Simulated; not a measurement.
# C₃H₇FSi: a spread of methods and bases

Aim: run C₃H₇FSi under a spread of inputs, and see what each costs and gives.

The runs use an electronic-structure code, Gaussian basis; the settings change from run to run.

## Step 1: The relaxed structure

The structure was relaxed beforehand with PBE0-D4 in a triple-zeta def2 set.

12 atoms, charge 0, spin multiplicity 1.

Atoms are counted from 1 here; the program's logs count them from 0.

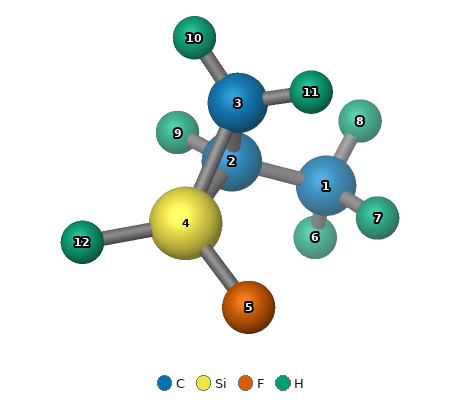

The structure; carbon blue, silicon yellow, fluorine orange, hydrogen teal; atoms are numbered from 1 in the order of the file.

## Step 2: B97/6-31G

Options: atoms shaken by 0.08 Å.

in.yaml

```yaml
crystal:
  periodic: [false, false, false]
  atoms:
    - {symbol: C, position_ang: [-1.466052, 0.284414, -0.472289]}
    - {symbol: C, position_ang: [0.031312, -0.436422, -0.507454]}
    - {symbol: C, position_ang: [0.495651, -0.656638, 0.901307]}
    - {symbol: Si, position_ang: [1.446226, 0.416504, -0.026372]}
    - {symbol: F, position_ang: [1.389990, 2.060738, 0.279848]}
    - {symbol: H, position_ang: [-1.694681, 0.422971, -1.562002]}
    - {symbol: H, position_ang: [-1.483203, 1.195350, -0.067060]}
    - {symbol: H, position_ang: [-2.287970, -0.390286, -0.174259]}
    - {symbol: H, position_ang: [0.009708, -1.273210, -1.179336]}
    - {symbol: H, position_ang: [0.744758, -1.673011, 1.298269]}
    - {symbol: H, position_ang: [-0.101644, -0.293379, 1.953688]}
    - {symbol: H, position_ang: [2.756894, 0.174981, -0.629873]}
basis:
  gaussian: {orbitals: 6-31G}
hamiltonian: {xc: {name: B97}}
output: {forces: true}
```

Command:

```console
> dft run in.yaml --threads 4 --pin off --events-out ev --progress --plain --max-ram 10444MiB
```

What it wrote:

```text
Functional definition: B97
  name "B97"
  cite "Becke, J. Chem. Phys. 107, 8554 (1997) doi:10.1063/1.475007"
  parameter cx = 0.1943
  parameter cx0 = 0.8094
  parameter cx1 = 0.5073
  parameter cx2 = 0.7481
  parameter css0 = 0.1737
  parameter css1 = 2.3487
  parameter css2 = -2.4868
  parameter cos0 = 0.9454
  parameter cos1 = 0.7471
  parameter cos2 = -4.5961
  exchange = spin_sum(e_x_unif_s*poly(b97_u_x, cx0, cx1, cx2)) + cx*exact_x
  correlation = spin_sum(e_c_pw_same_spin*poly(b97_u_same, css0, css1, css2))
      + integral(e_c_pw_opposite_spin*poly(b97_u_opposite, cos0, cos1, cos2))
820 factors; integrals over basis functions are off by at most 2.0e-4 eV
mean field evaluation 1: about -13803.9232 eV, gradient 5.9e1 eV
mean field evaluation 2: about -13796.5005 eV, gradient 7.9e1 eV
mean field evaluation 4: about -13812.0169 eV, gradient 2.9e0 eV
mean field evaluation 8: about -13812.2194 eV, gradient 1.6e-1 eV
mean field evaluation 16: about -13812.2194 eV, gradient 2.6e-5 eV
mean field -13812.21942027 eV, -507.5897014364 hartree, gradient 2.6e-5 eV, S^2 0.000000; 0 other end points of the search recorded, 0 dependent functions left out
the calculation of the forces begins
reference -13812.21944169 eV, -507.5897022235 hartree; 24, 24 occupied and 39, 39 virtual orbitals, 820 factors
Total energy: -13812.21944169 eV, -507.5897022235 hartree
Atom 0 at    -1.466052     0.284414    -0.472289 Å, force     1.275023    -4.670801    -4.709620 eV/Å
Atom 1 at     0.031312    -0.436422    -0.507454 Å, force    -7.076588     0.014019    -0.680059 eV/Å
Atom 2 at     0.495651    -0.656638     0.901307 Å, force    -2.210649    -3.687001     7.876307 eV/Å
Atom 3 at     1.446226     0.416504    -0.026372 Å, force     5.272778     3.766065    -1.345043 eV/Å
Atom 4 at     1.389990     2.060738     0.279848 Å, force    -0.118777     0.937555     0.193179 eV/Å
Atom 5 at    -1.694681     0.422971    -1.562002 Å, force     0.066243     0.266143     0.463437 eV/Å
Atom 6 at    -1.483203     1.195350    -0.067060 Å, force     0.066225     3.690036     2.285610 eV/Å
Atom 7 at    -2.287970    -0.390286    -0.174259 Å, force     0.620599     0.053693     0.704229 eV/Å
Atom 8 at     0.009708    -1.273210    -1.179336 Å, force     0.134614    -0.465635    -0.292090 eV/Å
Atom 9 at     0.744758    -1.673011     1.298269 Å, force     0.396842     0.558439    -0.930856 eV/Å
Atom 10 at    -0.101644    -0.293379     1.953688 Å, force     1.022901    -0.286928    -3.434237 eV/Å
Atom 11 at     2.756894     0.174981    -0.629873 Å, force     0.550789    -0.175586    -0.130857 eV/Å
Dipole moment:    -0.120290    -0.491827    -0.054142 e Å
```

Run time: 2.5 s. Hardware: 4 threads of Arm Neoverse V1, shared host.

Largest force 8.973 eV/Å, dipole 2.45 D.

## Step 3: HSE06/ANO-RCC-VTZP

Set apart from the defaults: coordinates scaled by 1.05, D4 dispersion, high accuracy.

in.yaml

```yaml
crystal:
  periodic: [false, false, false]
  atoms:
    - {symbol: C, position_ang: [-1.485553, 0.282418, -0.583003]}
    - {symbol: C, position_ang: [-0.076111, -0.429118, -0.453927]}
    - {symbol: C, position_ang: [0.495858, -0.695761, 1.076587]}
    - {symbol: Si, position_ang: [1.552886, 0.478447, -0.000936]}
    - {symbol: F, position_ang: [1.510859, 2.123690, 0.323221]}
    - {symbol: H, position_ang: [-1.692837, 0.598523, -1.665959]}
    - {symbol: H, position_ang: [-1.540216, 1.228492, 0.064916]}
    - {symbol: H, position_ang: [-2.335293, -0.415733, -0.247504]}
    - {symbol: H, position_ang: [0.034193, -1.345361, -1.129071]}
    - {symbol: H, position_ang: [0.825191, -1.757655, 1.328209]}
    - {symbol: H, position_ang: [-0.151220, -0.235987, 1.897726]}
    - {symbol: H, position_ang: [2.943092, 0.109982, -0.574561]}
basis:
  gaussian: {orbitals: ANO-RCC-VTZP}
hamiltonian: {xc: {name: HSE06}, dispersion: d4}
accuracy: high
output: {forces: true}
```

Same command.

What it wrote:

```text
Functional definition: HSE06
  name "HSE06"
  cite "Heyd, Scuseria & Ernzerhof, J. Chem. Phys. 118, 8207 (2003) doi:10.1063/1.1564060"
  cite "Krukau, Vydrov, Izmaylov & Scuseria, J. Chem. Phys. 125, 224106 (2006) doi:10.1063/1.2404663"
  cite "Heyd & Scuseria, J. Chem. Phys. 120, 7274 (2004) doi:10.1063/1.1668634"
  cite "Ernzerhof & Perdew, J. Chem. Phys. 109, 3313 (1998) doi:10.1063/1.476928"
  cite "Perdew, Burke & Ernzerhof, Phys. Rev. Lett. 77, 3865 (1996) doi:10.1103/PhysRevLett.77.3865"
  parent pbe
  parameter a = 0.25
  parameter omega = 0.11/bohr
  # The whole range is PBE's own exchange, as in plane waves. The composition of these papers is wPBEh.
  exchange = pbe_x - a*pbe_x_sr(omega) + a*exact_x_sr(omega)
  correlation = pbe_c
4848 factors; integrals over basis functions are off by at most 3.4e-9 eV
164 factors; integrals over basis functions are off by at most 1.4e-9 eV
mean field evaluation 1: about -13821.2738 eV, gradient 6.9e1 eV
mean field evaluation 2: about -13798.3456 eV, gradient 1.1e2 eV
mean field evaluation 4: about -13832.1185 eV, gradient 8.8e0 eV
mean field evaluation 8: about -13832.4402 eV, gradient 1.1e0 eV
mean field evaluation 16: about -13832.4429 eV, gradient 1.5e-4 eV
mean field -13832.44285513 eV, -508.3328989596 hartree, gradient 4.7e-8 eV, S^2 0.000000; 0 other end points of the search recorded, 0 dependent functions left out
the calculation of the forces begins
reference -13832.44286203 eV, -508.3328992130 hartree; 24, 24 occupied and 228, 228 virtual orbitals, 4848 factors
Total energy: -13832.62539957 eV, -508.3396073439 hartree
Relativity: scalar
Atom 0 at    -1.485553     0.282418    -0.583003 Å, force     0.071418     0.022203     0.060653 eV/Å
Atom 1 at    -0.076111    -0.429118    -0.453927 Å, force     0.059533     0.005290     0.414802 eV/Å
Atom 2 at     0.495858    -0.695761     1.076587 Å, force    -0.183915     0.256058    -0.429973 eV/Å
Atom 3 at     1.552886     0.478447    -0.000936 Å, force    -1.004963     0.051688     0.388312 eV/Å
Atom 4 at     1.510859     2.123690     0.323221 Å, force     0.043831    -1.986865    -0.378630 eV/Å
Atom 5 at    -1.692837     0.598523    -1.665959 Å, force     0.358523    -0.481047     1.522151 eV/Å
Atom 6 at    -1.540216     1.228492     0.064916 Å, force     0.143771    -1.362778    -0.901720 eV/Å
Atom 7 at    -2.335293    -0.415733    -0.247504 Å, force     1.250953     0.933643    -0.466524 eV/Å
Atom 8 at     0.034193    -1.345361    -1.129071 Å, force    -0.158545     1.325884     0.979341 eV/Å
Atom 9 at     0.825191    -1.757655     1.328209 Å, force    -0.452065     1.533546    -0.411611 eV/Å
Atom 10 at    -0.151220    -0.235987     1.897726 Å, force     0.918432    -0.627651    -1.217937 eV/Å
Atom 11 at     2.943092     0.109982    -0.574561 Å, force    -1.046971     0.330030     0.441134 eV/Å
Dipole moment:    -0.046957    -0.331668    -0.084689 e Å
```

Run time: 3.8 min. Hardware: 4 threads of Arm Neoverse V1, shared host; peak memory 2.6 GiB.

Largest force 2.023 eV/Å, dipole 1.66 D.

## Step 4: BHLYP/def2-mTZVPP

Options: D3(BJ) dispersion.

in.yaml

```yaml
crystal:
  periodic: [false, false, false]
  atoms:
    - {symbol: C, position_ang: [-1.414812, 0.268969, -0.555241]}
    - {symbol: C, position_ang: [-0.072487, -0.408684, -0.432311]}
    - {symbol: C, position_ang: [0.472246, -0.662630, 1.025321]}
    - {symbol: Si, position_ang: [1.478939, 0.455664, -0.000892]}
    - {symbol: F, position_ang: [1.438914, 2.022562, 0.307829]}
    - {symbol: H, position_ang: [-1.612226, 0.570022, -1.586628]}
    - {symbol: H, position_ang: [-1.466872, 1.169992, 0.061825]}
    - {symbol: H, position_ang: [-2.224088, -0.395936, -0.235718]}
    - {symbol: H, position_ang: [0.032565, -1.281296, -1.075306]}
    - {symbol: H, position_ang: [0.785896, -1.673957, 1.264961]}
    - {symbol: H, position_ang: [-0.144019, -0.224750, 1.807358]}
    - {symbol: H, position_ang: [2.802945, 0.104745, -0.547201]}
basis:
  gaussian: {orbitals: def2-mTZVPP}
hamiltonian: {xc: {name: BHLYP}, dispersion: d3bj}
output: {forces: true}
```

The command is unchanged.

What it wrote:

```text
Functional definition: BHLYP
  name "BHLYP"
  cite "Becke, J. Chem. Phys. 98, 1372 (1993) doi:10.1063/1.464304"
  cite "Becke, Phys. Rev. A 38, 3098 (1988) doi:10.1103/PhysRevA.38.3098"
  cite "Lee, Yang & Parr, Phys. Rev. B 37, 785 (1988) doi:10.1103/PhysRevB.37.785"
  parameter a = 0.5
  exchange = (1 - a)*b88_x + a*exact_x
  correlation = lyp_c
1326 factors; integrals over basis functions are off by at most 1.2e-3 eV
mean field evaluation 1: about -13811.9270 eV, gradient 5.9e1 eV
mean field evaluation 2: about -13810.9741 eV, gradient 6.2e1 eV
mean field evaluation 4: about -13819.4931 eV, gradient 1.9e0 eV
mean field evaluation 8: about -13819.5249 eV, gradient 1.1e-1 eV
mean field evaluation 16: about -13819.5250 eV, gradient 3.3e-5 eV
mean field -13819.52495658 eV, -507.8581749440 hartree, gradient 3.3e-5 eV, S^2 0.000000; 0 other end points of the search recorded, 0 dependent functions left out
the calculation of the forces begins
reference -13819.52513286 eV, -507.8581814221 hartree; 24, 24 occupied and 119, 119 virtual orbitals, 1326 factors
Total energy: -13819.86554918 eV, -507.8706914910 hartree
Atom 0 at    -1.414812     0.268969    -0.555241 Å, force    -0.240433     0.112800    -0.009508 eV/Å
Atom 1 at    -0.072487    -0.408684    -0.432311 Å, force     0.128483    -0.160614    -0.131432 eV/Å
Atom 2 at     0.472246    -0.662630     1.025321 Å, force    -0.060542    -0.054842     0.197229 eV/Å
Atom 3 at     1.478939     0.455664    -0.000892 Å, force     0.162530    -0.007218    -0.074273 eV/Å
Atom 4 at     1.438914     2.022562     0.307829 Å, force    -0.007009    -0.192663    -0.037457 eV/Å
Atom 5 at    -1.612226     0.570022    -1.586628 Å, force     0.059123    -0.074928     0.248305 eV/Å
Atom 6 at    -1.466872     1.169992     0.061825 Å, force     0.019195    -0.219451    -0.144919 eV/Å
Atom 7 at    -2.224088    -0.395936    -0.235718 Å, force     0.207727     0.160636    -0.077661 eV/Å
Atom 8 at     0.032565    -1.281296    -1.075306 Å, force    -0.052825     0.221197     0.165926 eV/Å
Atom 9 at     0.785896    -1.673957     1.264961 Å, force    -0.084809     0.250044    -0.060687 eV/Å
Atom 10 at    -0.144019    -0.224750     1.807358 Å, force     0.148675    -0.126986    -0.190067 eV/Å
Atom 11 at     2.802945     0.104745    -0.547201 Å, force    -0.280115     0.092025     0.114545 eV/Å
Dipole moment:    -0.015148    -0.276756    -0.084007 e Å
```

Wall time 3 s (4 threads of Arm Neoverse V1, shared host); peak memory 0.3 GiB.

Largest force 0.316 eV/Å, dipole 1.39 D.

## Step 5: rPW86-PBE/pcseg-2

Options: coordinates scaled by 1.12, the search for lower states set to full.

in.yaml

```yaml
crystal:
  periodic: [false, false, false]
  atoms:
    - {symbol: C, position_ang: [-1.584590, 0.301246, -0.621870]}
    - {symbol: C, position_ang: [-0.081185, -0.457726, -0.484188]}
    - {symbol: C, position_ang: [0.528915, -0.742145, 1.148359]}
    - {symbol: Si, position_ang: [1.656411, 0.510343, -0.000999]}
    - {symbol: F, position_ang: [1.611583, 2.265270, 0.344769]}
    - {symbol: H, position_ang: [-1.805693, 0.638424, -1.777023]}
    - {symbol: H, position_ang: [-1.642897, 1.310391, 0.069244]}
    - {symbol: H, position_ang: [-2.490979, -0.443448, -0.264004]}
    - {symbol: H, position_ang: [0.036473, -1.435052, -1.204343]}
    - {symbol: H, position_ang: [0.880204, -1.874832, 1.416756]}
    - {symbol: H, position_ang: [-0.161302, -0.251720, 2.024241]}
    - {symbol: H, position_ang: [3.139298, 0.117315, -0.612865]}
basis:
  gaussian: {orbitals: pcseg-2}
hamiltonian: {xc: {name: rPW86-PBE}}
scf: {lower_state_search: full}
```

Same command.

What it wrote:

```text
Functional definition: rPW86-PBE
  name "rPW86-PBE"
  cite "Murray, Lee & Langreth, J. Chem. Theory Comput. 5, 2754 (2009) doi:10.1021/ct900365q"
  cite "Perdew, Burke & Ernzerhof, Phys. Rev. Lett. 77, 3865 (1996) doi:10.1103/PhysRevLett.77.3865"
  parent pbe
  exchange = rpw86_x
  correlation = pbe_c
1257 factors; their error is unknown
mean field evaluation 1: about -13823.0834 eV, gradient 8.4e1 eV
mean field evaluation 2: about -13715.7190 eV, gradient 1.9e2 eV
mean field evaluation 4: about -13838.2258 eV, gradient 3.4e1 eV
mean field evaluation 8: about -13840.5680 eV, gradient 3.1e-1 eV
mean field evaluation 16: about -13840.4946 eV, gradient 1.5e-3 eV
mean field -13840.49464022 eV, -508.6287966040 hartree, gradient 3.5e-5 eV, S^2 0.000000; 0 other end points of the search recorded, 0 dependent functions left out
reference -13840.49478818 eV, -508.6288020413 hartree; 24, 24 occupied and 228, 228 virtual orbitals, 1257 factors
Total energy: -13840.49478818 eV, -508.6288020413 hartree
```

It took 6 s on 4 threads of Arm Neoverse V1, shared host; peak memory 0.41 GiB.

## Step 6: SVWN5/cc-pVTZ

This run has high accuracy, the search for lower states set to light.

in.yaml

```yaml
crystal:
  periodic: [false, false, false]
  atoms:
    - {symbol: C, position_ang: [-1.414812, 0.268969, -0.555241]}
    - {symbol: C, position_ang: [-0.072487, -0.408684, -0.432311]}
    - {symbol: C, position_ang: [0.472246, -0.662630, 1.025321]}
    - {symbol: Si, position_ang: [1.478939, 0.455664, -0.000892]}
    - {symbol: F, position_ang: [1.438914, 2.022562, 0.307829]}
    - {symbol: H, position_ang: [-1.612226, 0.570022, -1.586628]}
    - {symbol: H, position_ang: [-1.466872, 1.169992, 0.061825]}
    - {symbol: H, position_ang: [-2.224088, -0.395936, -0.235718]}
    - {symbol: H, position_ang: [0.032565, -1.281296, -1.075306]}
    - {symbol: H, position_ang: [0.785896, -1.673957, 1.264961]}
    - {symbol: H, position_ang: [-0.144019, -0.224750, 1.807358]}
    - {symbol: H, position_ang: [2.802945, 0.104745, -0.547201]}
basis:
  gaussian: {orbitals: cc-pVTZ}
hamiltonian: {xc: {name: SVWN5}}
accuracy: high
scf: {lower_state_search: light}
output: {forces: true}
```

Launched as before.

What it wrote:

```text
Functional definition: SVWN5
  name "SVWN5"
  cite "Dirac, Proc. Camb. Phil. Soc. 26, 376 (1930) doi:10.1017/S0305004100016108"
  cite "Slater, Phys. Rev. 81, 385 (1951) doi:10.1103/PhysRev.81.385"
  cite "Vosko, Wilk & Nusair, Can. J. Phys. 58, 1200 (1980) doi:10.1139/p80-159"
  exchange = slater_x
  correlation = vwn5_c
4501 factors; integrals over basis functions are off by at most 4.8e-9 eV
mean field evaluation 1: about -13725.3403 eV, gradient 8.9e1 eV
mean field evaluation 2: about -13650.9985 eV, gradient 1.8e2 eV
mean field evaluation 4: about -13742.8119 eV, gradient 2.5e1 eV
mean field evaluation 8: about -13743.8282 eV, gradient 4.9e-1 eV
mean field evaluation 16: about -13743.8242 eV, gradient 1.8e-4 eV
mean field -13743.82423503 eV, -505.0762247387 hartree, gradient 1.8e-8 eV, S^2 0.000000; 0 other end points of the search recorded, 0 dependent functions left out
the calculation of the forces begins
reference -13743.82423897 eV, -505.0762248834 hartree; 24, 24 occupied and 228, 228 virtual orbitals, 4501 factors
Total energy: -13743.82423897 eV, -505.0762248834 hartree
Atom 0 at    -1.414812     0.268969    -0.555241 Å, force     0.535026    -0.246752     0.043549 eV/Å
Atom 1 at    -0.072487    -0.408684    -0.432311 Å, force    -0.274428     0.220325     0.399663 eV/Å
Atom 2 at     0.472246    -0.662630     1.025321 Å, force    -0.097090     0.136590    -0.502637 eV/Å
Atom 3 at     1.478939     0.455664    -0.000892 Å, force    -0.066946    -0.208869    -0.028744 eV/Å
Atom 4 at     1.438914     2.022562     0.307829 Å, force    -0.045326     0.313061     0.075845 eV/Å
Atom 5 at    -1.612226     0.570022    -1.586628 Å, force    -0.054889     0.083984    -0.254461 eV/Å
Atom 6 at    -1.466872     1.169992     0.061825 Å, force     0.007078     0.241222     0.168513 eV/Å
Atom 7 at    -2.224088    -0.395936    -0.235718 Å, force    -0.196487    -0.169352     0.085944 eV/Å
Atom 8 at     0.032565    -1.281296    -1.075306 Å, force     0.049513    -0.214259    -0.181422 eV/Å
Atom 9 at     0.785896    -1.673957     1.264961 Å, force     0.114098    -0.257024     0.068737 eV/Å
Atom 10 at    -0.144019    -0.224750     1.807358 Å, force    -0.166593     0.150800     0.198312 eV/Å
Atom 11 at     2.802945     0.104745    -0.547201 Å, force     0.196045    -0.049726    -0.073298 eV/Å
Dipole moment:    -0.056215    -0.258722    -0.065526 e Å
```

Run time: 18 s. Hardware: 4 threads of Arm Neoverse V1, shared host; peak memory 1.7 GiB.

Largest force 0.591 eV/Å, dipole 1.31 D.

## Step 7: r2SCAN50/aug-pcseg-2

This run has atoms shaken by 0.03 Å, high accuracy, the search for lower states set to light.

in.yaml

```yaml
crystal:
  periodic: [false, false, false]
  atoms:
    - {symbol: C, position_ang: [-1.395810, 0.251319, -0.543418]}
    - {symbol: C, position_ang: [-0.070514, -0.447194, -0.508158]}
    - {symbol: C, position_ang: [0.445003, -0.673729, 0.953424]}
    - {symbol: Si, position_ang: [1.505356, 0.435236, 0.027836]}
    - {symbol: F, position_ang: [1.474719, 1.993488, 0.273772]}
    - {symbol: H, position_ang: [-1.596155, 0.519844, -1.595640]}
    - {symbol: H, position_ang: [-1.507728, 1.226360, 0.052942]}
    - {symbol: H, position_ang: [-2.205211, -0.420229, -0.250721]}
    - {symbol: H, position_ang: [0.050847, -1.267199, -1.055835]}
    - {symbol: H, position_ang: [0.779531, -1.629596, 1.282560]}
    - {symbol: H, position_ang: [-0.155153, -0.199830, 1.804262]}
    - {symbol: H, position_ang: [2.785963, 0.120183, -0.552331]}
basis:
  gaussian: {orbitals: aug-pcseg-2}
hamiltonian: {xc: {name: r2SCAN50}}
accuracy: high
scf: {lower_state_search: light}
output: {forces: true}
```

Same command.

What it wrote:

```text
Functional definition: r2SCAN50
  name "r2SCAN50"
  cite "Bursch, Neugebauer, Ehlert & Grimme, J. Chem. Phys. 156, 134105 (2022) doi:10.1063/5.0086040"
  cite "Furness, Kaplan, Ning, Perdew & Sun, J. Phys. Chem. Lett. 11, 8208 (2020) doi:10.1021/acs.jpclett.0c02405"
  cite "Furness, Kaplan, Ning, Perdew & Sun, J. Phys. Chem. Lett. 11, 9248 (2020) doi:10.1021/acs.jpclett.0c03077"
  parent r2scan
  parameter a = 0.5
  parameter k0 = 0.174
  parameter k1 = 0.065
  parameter a1 = 4.9479
  exchange = (1 - a)*r2scan_x(k0 = k0, k1 = k1, a1 = a1) + a*exact_x
  correlation = r2scan_c
5903 factors; integrals over basis functions are off by at most 3.8e-9 eV
mean field evaluation 1: about -13808.0901 eV, gradient 6.4e1 eV
mean field evaluation 2: about -13807.0831 eV, gradient 6.5e1 eV
mean field evaluation 4: about -13817.2769 eV, gradient 2.7e0 eV
mean field evaluation 8: about -13817.3901 eV, gradient 1.1e-1 eV
mean field evaluation 16: about -13817.3901 eV, gradient 6.5e-5 eV
mean field -13817.39011999 eV, -507.7797211462 hartree, gradient 1.2e-8 eV, S^2 0.000000; 0 other end points of the search recorded, 0 dependent functions left out
the calculation of the forces begins
reference -13817.39012182 eV, -507.7797212134 hartree; 24, 24 occupied and 371, 371 virtual orbitals, 5903 factors
Total energy: -13817.39012182 eV, -507.7797212134 hartree
Atom 0 at    -1.395810     0.251319    -0.543418 Å, force    -0.779122     1.190502    -0.904977 eV/Å
Atom 1 at    -0.070514    -0.447194    -0.508158 Å, force     0.685203     4.044298     3.810803 eV/Å
Atom 2 at     0.445003    -0.673729     0.953424 Å, force    -0.696215     0.957373     2.109217 eV/Å
Atom 3 at     1.505356     0.435236     0.027836 Å, force    -1.173967    -0.007570    -0.891854 eV/Å
Atom 4 at     1.474719     1.993488     0.273772 Å, force    -0.106015    -0.102060     0.137655 eV/Å
Atom 5 at    -1.596155     0.519844    -1.595640 Å, force    -0.085660     0.025820     0.641695 eV/Å
Atom 6 at    -1.507728     1.226360     0.052942 Å, force     0.596883    -1.788472    -0.828251 eV/Å
Atom 7 at    -2.205211    -0.420229    -0.250721 Å, force     0.189609     0.198549     0.142037 eV/Å
Atom 8 at     0.050847    -1.267199    -1.055835 Å, force     0.115024    -3.042539    -2.356502 eV/Å
Atom 9 at     0.779531    -1.629596     1.282560 Å, force     0.096168    -0.552590    -0.150478 eV/Å
Atom 10 at    -0.155153    -0.199830     1.804262 Å, force     0.752720    -0.704229    -1.666381 eV/Å
Atom 11 at     2.785963     0.120183    -0.552331 Å, force     0.405373    -0.219081    -0.042964 eV/Å
Dipole moment:     0.010015    -0.274630     0.000916 e Å
```

It took 93 s on 4 threads of Arm Neoverse V1, shared host; peak memory 5.8 GiB.

Largest force 5.599 eV/Å, dipole 1.32 D.

[end of part 1 of 2]
